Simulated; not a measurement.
## Ga₄HCN₄: geometry relaxation (part 1 of 4)

Ga₄HCN₄ (slab, 10 atoms in the cell), computed with DFT PBEsol, scalar-relativistic, plane waves, PAW, spin-polarised.

The structure derives from an entry of the Crystallography Open Database. The input holds or restrains some coordinates. Forces given for the steps count only the free coordinates. It belongs to a series of runs on one base structure; here: CH put at a top Ga site.

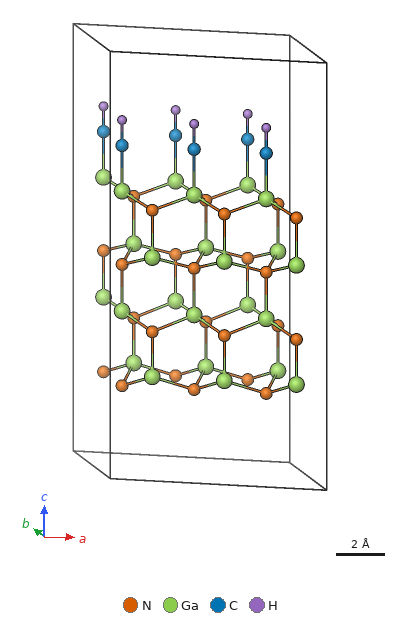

The input geometry (ball-and-stick view of the 3 × 2 repeat of the cell, with the vacuum cut short, seen slightly off an axis). An atom can appear more than once, as a periodic image.

The input
```yaml
crystal:
  lattice:
    - [3.1825784872, 0.0, 0.0]
    - [-1.5912892436, 2.7561938194, 0.0]
    - [0.0, 0.0, 28.517959583]
  atoms:
    - { symbol: "N", position: [0.3333333333, 0.6666666667, 0.2980577897] }
    - { symbol: Ga, position: [0.6666666667, 0.3333333333, 0.3204934925] }
    - { symbol: "N", position: [0.6666666667, 0.3333333333, 0.3889728859] }
    - { symbol: Ga, position: [0.3333333333, 0.6666666667, 0.4114085887] }
    - { symbol: "N", position: [0.3333333333, 0.6666666667, 0.4822017115] }
    - { symbol: Ga, position: [0.6666666667, 0.3333333333, 0.5016172339] }
    - { symbol: "N", position: [0.6666666667, 0.3333333333, 0.5735340461] }
    - { symbol: Ga, position: [0.3333333333, 0.6666666667, 0.5934514925] }
    - { symbol: C, position: [0.3333333333, 0.6666666667, 0.6628814247], spin: 1.0 }
    - { symbol: H, position: [0.3333333333, 0.6666666667, 0.7014536092] }
basis:
  ecutwfc: 420
kpoints:
  mp_grid: { grid: [9, 9, 1] }
hamiltonian:
  xc: pbesol
scf:
  occupations: { method: gaussian, width: 0.05 }
output:
  forces: true
  eigenvalues: true
  populations: true
  write_density: true
  write_potential: true
  elf: true
  volumetric_format: npy
magnetization:
  spin_polarized: true
relax:
  adjacent_minimum: "off"
  f_tol: 0.03
  max_steps: 70
  constraints: [{ sites: [0, 1, 2, 3] }]
efield:
  axis: 3
  dipole_correction: true
  ramp_width: 0.04
```

Run as:
```bash
dft run input.yaml --threads 2 --pin off --max-ram 5120MiB --backend cpu --events-out ev --progress --plain --runs-dir out
```

Log
```
Engine: dft, x86_64-unknown-linux-gnu
Pseudopotentials: kind: paw
Pseudopotential: N, paw, valence charge 5, recommended cutoff 420 eV (normal), N.paw
Pseudopotential: Ga, paw, valence charge 13, recommended cutoff 420 eV (normal), Ga.paw
Pseudopotential: C, paw, valence charge 4, recommended cutoff 420 eV (normal), C.paw
Pseudopotential: H, paw, valence charge 1, recommended cutoff 420 eV (normal), H.paw
Functional definition: PBEsol
  exchange = pbesol_x
  correlation = pbesol_c
Crystal: 10 atoms, lattice volume = 250.154 Å³
Basis set: ecut = 420 eV, 4931 PW (Γ), exchange–correlation on 48×48×384 points (8 copies of the dense FFT grid, shifted against one another)
Bands: 49, of which v1, the nominal top of the filled ones, is band 39 counted from 1 (38 counted from 0)
Symmetry: 6 space group operations
k-points: 12 of 81 (time reversal used)
Non-local potential: N, projectors of the file, l = 0: 2, l = 1: 2, l = 2: 1
Non-local potential: Ga, projectors of the file, l = 0: 2, l = 1: 2, l = 2: 3, l = 3: 1
Non-local potential: C, projectors of the file, l = 0: 2, l = 1: 2, l = 2: 1
Non-local potential: H, projectors of the file, l = 0: 2, l = 1: 1
PAW form: soft (Blöchl's): semilocal exchange-correlation on the pseudo side does not see the compensation charge
PAW frozen core: N, regenerated for the run's functional, and the local potential with it (the file was generated under x = pbe(κ = 0.804, μ = 0.2195149727645171), c = pbe(β = 0.06672455060314922))
PAW frozen core: Ga, regenerated for the run's functional, and the local potential with it (the file was generated under x = pbe(κ = 0.804, μ = 0.2195149727645171), c = pbe(β = 0.06672455060314922))
PAW frozen core: C, regenerated for the run's functional, and the local potential with it (the file was generated under x = pbe(κ = 0.804, μ = 0.2195149727645171), c = pbe(β = 0.06672455060314922))
PAW one-centre angular grid: N, 110 points (default); XC on 64 Gauss nodes
PAW one-centre angular grid: Ga, 590 points (default); XC on 64 Gauss nodes
PAW one-centre angular grid: C, 110 points (default); XC on 64 Gauss nodes
PAW one-centre angular grid: H, 110 points (default); XC on 64 Gauss nodes
Initial density: superposition of atomic densities (neutral atoms: chi_scale 0, normalization atom)
Starting moments: Σ|m| = 1 μB on 1 of 10 sites
Initial wavefunctions: pseudopotential atomic-orbital guess
Functional: x = pbesol(κ = 0.804, μ = 0.12345679012345678), c = pbesol(β = 0.046)
```

Run time: the PBEsol relaxation behind this (10 atoms in its input) needed 79 s (wall time) on 2 threads of Intel Xeon 6975P-C (Granite Rapids), with a peak memory of 0.7 GiB. The host was shared, so the time is rough. The program was a development build.
